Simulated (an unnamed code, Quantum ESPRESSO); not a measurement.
## BN (P6_3/mmc): modes at Γ and the response to a field

Which modes does BN (P6_3/mmc) have at the zone centre?

Calculated with Quantum ESPRESSO 7.5; DFT LDA, scalar-relativistic, plane waves, PseudoDojo stringent norm-conserving pseudopotentials.

**What experiment says.**

For BN, hexagonal layered, AA' stacking (commercial high-purity powder, 300 K), “Anisotropic thermo-mechanical response of layered hexagonal boron nitride and black phosphorus: application as a simultaneous pressure and temperature sensor” (2023, arxiv:2307.07533) gives, by synchrotron powder XRD, Le Bail: lattice constant a (a at 300 K) 2.5069 ± 0.0002 Å [300 K value from polynomial fit to temperature-dependent data]; lattice constant c (c at 300 K) 6.6706 ± 0.0007 Å [300 K value from linear fit to temperature-dependent data].

For BN, hexagonal (hBN) (HPHT-grown single crystal, 300 K), “Low frequency Raman spectroscopy of few-atomic-layer thick hBN crystals” (2017, arxiv:1705.01298) gives, by micro-Raman, 514.5 nm: Raman mode (E2g low-frequency interlayer shear mode) 52.5 cm⁻¹; Raman mode (E2g high-frequency in-plane mode) 1366 cm⁻¹.

The database entry behind the starting cell differs from later determinations by our own check (about 0.3 % short, minor phase), so it need not match the best structure at ambient conditions.

**1. Set-up**

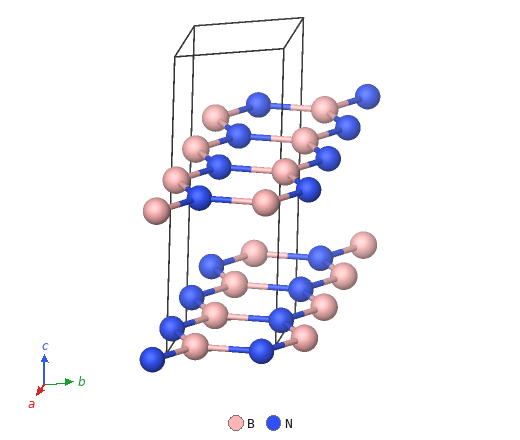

The starting structure, seen slightly off an axis (boron pink, nitrogen blue). 4×2×1 cells are drawn.

As a file:

```
CELL_PARAMETERS angstrom
2.49824 0.00000 0.00000
-1.24912 2.16354 0.00000
0.00000 0.00000 6.63570
ATOMIC_POSITIONS crystal
B 0.33333 0.66667 0.25000
B 0.66667 0.33333 0.75000
N 0.33333 0.66667 0.75000
N 0.66667 0.33333 0.25000
```

**2. A first look**

Before anything dear is run, a loose run with smearing shows whether this is a metal and how far the cell is from rest.

Contents of probe.in:

```
&CONTROL
  calculation = 'scf'
  prefix      = 'x'
  outdir      = './tmp'
  pseudo_dir  = './pseudo'
  tprnfor     = .true.
  tstress     = .true.
  verbosity   = 'high'
/
&SYSTEM
  ibrav       = 4
  celldm(1)   = 4.72098939
  celldm(3)   = 2.65614993
  nat         = 4
  ntyp        = 2
  ecutwfc     = 72.0
  occupations = 'smearing'
  smearing    = 'gaussian'
  degauss     = 0.01
/
&ELECTRONS
  conv_thr         = 1.0d-07
  mixing_beta      = 0.7
  electron_maxstep = 100
/
ATOMIC_SPECIES
 B      10.8100  B.upf
 N      14.0070  N.upf
ATOMIC_POSITIONS crystal
 B      0.333333330   0.666666670   0.250000000
 B      0.666666670   0.333333330   0.750000000
 N      0.333333330   0.666666670   0.750000000
 N      0.666666670   0.333333330   0.250000000
K_POINTS automatic
 9 9 4 0 0 0
```

On the command line:

```console
> OMP_NUM_THREADS=1 mpirun -n 2 pw.x -nk 2 -in probe.in > probe.out
```

The log of the run:

```text
[banners, grids, parts of the stress and lines that vanish by symmetry left out]
Program PWSCF v.7.5
     bravais-lattice index     =            4
     lattice parameter (alat)  =       4.7210  a.u.
[...]
kinetic-energy cutoff     =      72.0000  Ry
     charge density cutoff     =     288.0000  Ry
     scf convergence threshold =      1.0E-07
[...]
Exchange-correlation= SLA  PW   NOGX NOGC
                           (   1   4   0   0   0   0   0)
[...]
24 Sym. Ops., with inversion, found (12 have fractional translation)
[...]
(     0          1          0      )
                  (     0          0          1      )
[...]
(  0.0000000  1.0000000  0.0000000 )
                  (  0.0000000  0.0000000  1.0000000 )
[...]
(     0         -1          0      )       ( -0.0000000 )
[...]
number of k points=    36  Gaussian smearing, width (Ry)=  0.0100
[...]
c_bands:  1 eigenvalues not converged
     c_bands:  2 eigenvalues not converged
     c_bands:  1 eigenvalues not converged
[...]
End of self-consistent calculation
[...]
the Fermi energy is     6.6051 ev
!    total energy              =     -53.68448827 Ry
[...]
convergence has been achieved in   9 iterations
[...]
atom    1 type  1   force =     0.00000000    0.00000000   -0.00000000
     atom    2 type  1   force =     0.00000000    0.00000000   -0.00000000
     atom    3 type  2   force =     0.00000000    0.00000000    0.00000000
     atom    4 type  2   force =    -0.00000000    0.00000000   -0.00000000
[...]
Total force =     0.000000     Total SCF correction =     0.000000
[...]
total   stress  (Ry/bohr**3)                   (kbar)     P=      -35.54
[...]
XML data file, charge density, pseudopotentials, collected wavefunctions

   JOB DONE.
```

It took 6.6 s on 2 MPI ranks of Arm Neoverse V2, shared host; 13 s of CPU time.

Read from the output:

| Item | Value |
| --- | --- |
| volume per atom | 8.967 Å³ |
| pressure | -3.555 GPa |
| gap on the k-mesh | 4.258 eV |

A gap of 4.3 eV opens on this mesh, so the crystal is taken as an insulator; the start stands at -3.6 GPa.

**3. Relaxation**

Frequencies change by per cents with a per cent of volume, so the structure is first brought to rest at this level of theory.

Contents of relax.in:

```
&CONTROL
  calculation   = 'vc-relax'
  prefix        = 'x'
  outdir        = './tmp'
  pseudo_dir    = './pseudo'
  tprnfor       = .true.
  tstress       = .true.
  forc_conv_thr = 2.0d-05
  etot_conv_thr = 1.0d-07
  nstep         = 40
/
&SYSTEM
  ibrav       = 4
  celldm(1)   = 4.72098939
  celldm(3)   = 2.65614993
  nat         = 4
  ntyp        = 2
  ecutwfc     = 72.0
  occupations = 'fixed'
  nbnd        = 10
/
&ELECTRONS
  conv_thr         = 1.0d-11
  mixing_beta      = 0.7
  electron_maxstep = 100
/
&IONS
/
&CELL
  press_conv_thr = 0.1
/
ATOMIC_SPECIES
 B      10.8100  B.upf
 N      14.0070  N.upf
ATOMIC_POSITIONS crystal
 B      0.333333330   0.666666670   0.250000000
 B      0.666666670   0.333333330   0.750000000
 N      0.333333330   0.666666670   0.750000000
 N      0.666666670   0.333333330   0.250000000
K_POINTS automatic
 9 9 4 0 0 0
```

On the command line:

```console
> OMP_NUM_THREADS=1 mpirun -n 2 pw.x -nk 2 -in relax.in > relax.out
```

The log of the run:

```text
[banners, grids, parts of the stress and lines that vanish by symmetry left out]
[banner, memory and clock lines left out]
Program PWSCF v.7.5

[...]
kinetic-energy cutoff     =      72.0000  Ry
     charge density cutoff     =     288.0000  Ry
     scf convergence threshold =      1.0E-11
[...]
energy convergence thresh.=      1.0E-07
     force convergence thresh. =      2.0E-05
     press convergence thresh. =      1.0E-01
     Exchange-correlation= SLA  PW   NOGX NOGC
                           (   1   4   0   0   0   0   0)
[...]
24 Sym. Ops., with inversion, found (12 have fractional translation)
[...]
number of k points=    36
[...]
End of self-consistent calculation
[...]
highest occupied, lowest unoccupied level (ev):     4.4935    8.7507
!    total energy              =     -53.68448831 Ry
[...]
convergence has been achieved in  19 iterations
[...]
atom    1 type  1   force =     0.00000000    0.00000000    0.00000000
     atom    2 type  1   force =    -0.00000000   -0.00000000   -0.00000000
     atom    3 type  2   force =    -0.00000000    0.00000000    0.00000000
     atom    4 type  2   force =     0.00000000   -0.00000000   -0.00000000
     Total force =     0.000000     Total SCF correction =     0.000000
[...]
total   stress  (Ry/bohr**3)                   (kbar)     P=      -35.82
[...]
number of bfgs steps    =   0
[...]
CELL_PARAMETERS (alat=  4.72098939)
[...]
ATOMIC_POSITIONS (crystal)
B                0.3333333300        0.6666666700        0.2500000000
B                0.6666666700        0.3333333300        0.7500000000
N                0.3333333300        0.6666666700        0.7500000000
N                0.6666666700        0.3333333300        0.2500000000
[...]
New effective cutoffs (rho, wfc):  292.15   73.17
[...]
End of self-consistent calculation
[...]
highest occupied, lowest unoccupied level (ev):     4.6600    8.9571
!    total energy              =     -53.68459331 Ry
[...]
convergence has been achieved in  10 iterations
[...]
atom    1 type  1   force =    -0.00000000    0.00000000   -0.00000000
     atom    2 type  1   force =     0.00000000   -0.00000000    0.00000000
     atom    3 type  2   force =     0.00000000   -0.00000000   -0.00000000
     atom    4 type  2   force =     0.00000000    0.00000000    0.00000000
     Total force =     0.000000     Total SCF correction =     0.000000
[...]
total   stress  (Ry/bohr**3)                   (kbar)     P=       25.69
[...]
number of bfgs steps    =   1
[...]
CELL_PARAMETERS (alat=  4.72098939)
[...]
ATOMIC_POSITIONS (crystal)
[...]
New effective cutoffs (rho, wfc):  290.25   72.62
[...]
End of self-consistent calculation
[...]
highest occupied, lowest unoccupied level (ev):     4.6037    8.8800
!    total energy              =     -53.68488388 Ry
[...]
convergence has been achieved in  10 iterations
[...]
atom    1 type  1   force =    -0.00000000   -0.00000000   -0.00000000
     atom    2 type  1   force =     0.00000000   -0.00000000    0.00000000
     atom    3 type  2   force =    -0.00000000    0.00000000    0.00000000
     atom    4 type  2   force =    -0.00000000   -0.00000000   -0.00000000
     Total force =     0.000000     Total SCF correction =     0.000000
[...]
number of bfgs steps    =   6
[...]
highest occupied, lowest unoccupied level (ev):     4.8229    9.0757
!    total energy              =     -53.68513196 Ry
[...]
convergence has been achieved in   9 iterations
[...]
Total force =     0.000000     Total SCF correction =     0.000000
[...]
total   stress  (Ry/bohr**3)                   (kbar)     P=       -2.08
[...]
number of bfgs steps    =   7
[...]
highest occupied, lowest unoccupied level (ev):     4.9375    9.1811
!    total energy              =     -53.68516090 Ry
[...]
convergence has been achieved in   9 iterations
[...]
Total force =     0.000000     Total SCF correction =     0.000000
[...]
total   stress  (Ry/bohr**3)                   (kbar)     P=        0.03
[...]
number of bfgs steps    =   8
[...]
New effective cutoffs (rho, wfc):  306.01   76.89
[...]
highest occupied, lowest unoccupied level (ev):     4.9302    9.1743
!    total energy              =     -53.68516103 Ry
[...]
convergence has been achieved in   6 iterations
[...]
Total force =     0.000000     Total SCF correction =     0.000000
[...]
total   stress  (Ry/bohr**3)                   (kbar)     P=       -0.03
[...]
number of bfgs steps    =   9
[...]
small trust_radius: resetting bfgs history
[...]
CELL_PARAMETERS (alat=  4.72098939)
[...]
ATOMIC_POSITIONS (crystal)
[...]
New effective cutoffs (rho, wfc):  306.01   76.89
[...]
End of self-consistent calculation
[...]
highest occupied, lowest unoccupied level (ev):     4.9303    9.1745
!    total energy              =     -53.68516103 Ry
[...]
convergence has been achieved in   5 iterations
[...]
atom    1 type  1   force =    -0.00000000    0.00000000   -0.00000000
     atom    2 type  1   force =     0.00000000   -0.00000000    0.00000000
     atom    3 type  2   force =    -0.00000000   -0.00000000    0.00000000
     atom    4 type  2   force =     0.00000000    0.00000000   -0.00000000
     Total force =     0.000000     Total SCF correction =     0.000000
[...]
total   stress  (Ry/bohr**3)                   (kbar)     P=        0.02
[...]
bfgs converged in  11 scf cycles and  10 bfgs steps
[...]
End of BFGS Geometry Optimization
     Final enthalpy           =     -53.6851610323 Ry
     File ./tmp/x.bfgs deleted, as requested
[...]
CELL_PARAMETERS (alat=  4.72098939)
[...]
ATOMIC_POSITIONS (crystal)
[...]
N                0.3333333300        0.6666666700        0.7500000000
N                0.6666666700        0.3333333300        0.2500000000
[...]
Final scf calculation at the relaxed structure.
[...]
kinetic-energy cutoff     =      72.0000  Ry
     charge density cutoff     =     288.0000  Ry
     scf convergence threshold =      1.0E-13
[...]
press convergence thresh. =      1.0E-01
     Exchange-correlation= SLA  PW   NOGX NOGC
                           (   1   4   0   0   0   0   0)
[...]
24 Sym. Ops., with inversion, found (12 have fractional translation)
[...]
number of k points=    36
[...]
c_bands:  2 eigenvalues not converged
     c_bands:  1 eigenvalues not converged
[...]
End of self-consistent calculation
[...]
highest occupied, lowest unoccupied level (ev):     4.9304    9.1749
!    total energy              =     -53.68481363 Ry
[...]
convergence has been achieved in  14 iterations
[...]
atom    1 type  1   force =    -0.00000000   -0.00000000   -0.00000000
     atom    2 type  1   force =     0.00000000    0.00000000    0.00000000
     atom    3 type  2   force =    -0.00000000    0.00000000   -0.00000000
     atom    4 type  2   force =     0.00000000   -0.00000000    0.00000000
     Total force =     0.000000     Total SCF correction =     0.000000
[...]
total   stress  (Ry/bohr**3)                   (kbar)     P=       -2.36
[...]
XML data file, charge density, pseudopotentials, collected wavefunctions
```

It took 57 s on 2 MPI ranks.

The steps of the relaxation:

| step | energy less that of the first step (eV) | largest force (eV/Å) | pressure (GPa) | volume (Å³) |
| --- | --- | --- | --- | --- |
| 1 | 0.0000 | 0.0000 | -3.58 | 35.87 |
| 2 | -0.0014 | 0.0000 | 2.57 | 35.21 |
| 3 | -0.0054 | 0.0000 | -0.31 | 35.44 |
| 4 | -0.0059 | 0.0000 | -0.43 | 35.38 |
| 5 | -0.0064 | 0.0000 | -0.46 | 35.31 |
| 6 | -0.0070 | 0.0000 | -0.43 | 35.19 |
| 7 | -0.0079 | 0.0000 | -0.35 | 35.01 |
| 8 | -0.0088 | 0.0000 | -0.21 | 34.73 |
| 9 | -0.0092 | 0.0000 | 0.00 | 34.37 |
| 10 | -0.0092 | 0.0000 | 0.00 | 34.39 |
| 11 | -0.0092 | 0.0000 | 0.00 | 34.39 |
| 12 | -0.0044 | 0.0000 | -0.24 | 34.39 |

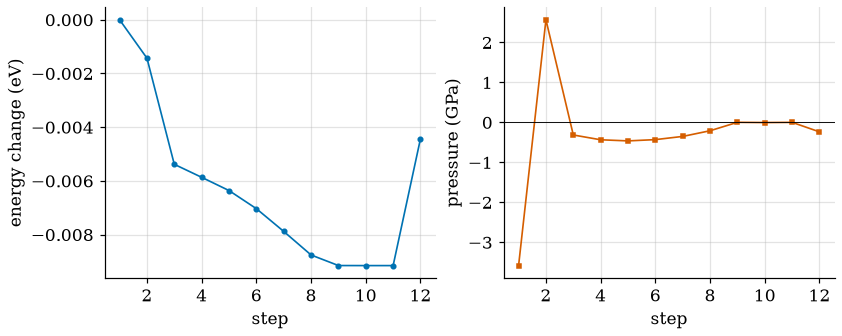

Energy and pressure along the relaxation.

| conventional cell, symmetrised | before | after | change |
| --- | --- | --- | --- |
| a (Å) | 2.498 | 2.488 | -0.4 % |
| b (Å) | 2.498 | 2.488 | -0.4 % |
| c (Å) | 6.636 | 6.415 | -3.3 % |
| volume (Å³/atom) | 8.97 | 8.60 | -4.1 % |

The relaxed structure:

```cif
data_structure
_symmetry_space_group_name_H-M 'P 1'
_symmetry_Int_Tables_number 1
_cell_length_a 2.4879
_cell_length_b 2.4879
_cell_length_c 6.4154
_cell_angle_alpha 90.000
_cell_angle_beta 90.000
_cell_angle_gamma 120.000
_cell_volume 34.39
loop_
_atom_site_label
_atom_site_type_symbol
_atom_site_fract_x
_atom_site_fract_y
_atom_site_fract_z
_atom_site_occupancy
B1 B 0.33333 0.66667 0.25000 1
B2 B 0.66667 0.33333 0.75000 1
N3 N 0.33333 0.66667 0.75000 1
N4 N 0.66667 0.33333 0.25000 1
```

The last row of the table of steps is pw.x's closing run on a basis chosen anew for the final cell, so its energy can jump.

This step gave:

| Item | Value |
| --- | --- |
| volume per atom | 8.597 Å³ |
| pressure | -0.236 GPa |
| gap on the k-mesh | 4.244 eV |

The volume changes by -4.1 % from the cell with which this run began.

**4. Self-consistent run for the response**

The response is built on this ground state, so it is converged far tighter than an energy would need. With a gap, occupations are fixed, which also allows the response to an electric field.

Contents of scf.in:

```
&CONTROL
  calculation = 'scf'
  prefix      = 'x'
  outdir      = './tmp'
  pseudo_dir  = './pseudo'
  tprnfor     = .true.
  tstress     = .true.
/
&SYSTEM
  ibrav       = 4
  celldm(1)   = 4.70148654
  celldm(3)   = 2.57860262
  nat         = 4
  ntyp        = 2
  ecutwfc     = 72.0
  occupations = 'fixed'
  nbnd        = 10
/
&ELECTRONS
  conv_thr         = 1.0d-12
  mixing_beta      = 0.7
  electron_maxstep = 100
/
ATOMIC_SPECIES
 B      10.8100  B.upf
 N      14.0070  N.upf
ATOMIC_POSITIONS crystal
 B      0.333333333   0.666666667   0.250000000
 B      0.666666667   0.333333333   0.750000000
 N      0.333333333   0.666666667   0.750000000
 N      0.666666667   0.333333333   0.250000000
K_POINTS automatic
 9 9 4 0 0 0
```

On the command line:

```console
> OMP_NUM_THREADS=1 mpirun -n 2 pw.x -nk 2 -in scf.in > scf.out
```

The log of the run:

```text
[banners, grids, parts of the stress and lines that vanish by symmetry left out]
[banner, memory and clock lines left out]
Program PWSCF v.7.5

[...]
kinetic-energy cutoff     =      72.0000  Ry
     charge density cutoff     =     288.0000  Ry
     scf convergence threshold =      1.0E-12
[...]
Exchange-correlation= SLA  PW   NOGX NOGC
                           (   1   4   0   0   0   0   0)
[...]
24 Sym. Ops., with inversion, found (12 have fractional translation)
[...]
number of k points=    36
[...]
End of self-consistent calculation
[...]
highest occupied, lowest unoccupied level (ev):     4.9304    9.1749
!    total energy              =     -53.68481365 Ry
[...]
convergence has been achieved in  19 iterations
[...]
atom    1 type  1   force =     0.00000000    0.00000000   -0.00000000
     atom    2 type  1   force =    -0.00000000   -0.00000000    0.00000000
     atom    3 type  2   force =     0.00000000    0.00000000    0.00000000
     atom    4 type  2   force =    -0.00000000   -0.00000000   -0.00000000
     Total force =     0.000000     Total SCF correction =     0.000000
[...]
total   stress  (Ry/bohr**3)                   (kbar)     P=       -2.36
[...]
XML data file, charge density, pseudopotentials, collected wavefunctions
```

Wall time 9.5 s (2 MPI ranks).

The cell stands at -0.24 GPa, close enough for stiff modes, while soft ones can move.

(Continued in part 2 of 3.)

[Host names and launcher messages were left out of these logs when they were recorded.]

[Logs are printed without paths, hosts, clocks, repeated set-up lines and the standing remarks that a program may print on its own settings, such as how far it seeks lower states.]

[Hosts, paths, dates, database ids (printed as entryN), source tags and the programs' standing remarks are cut or masked in the printed files.]
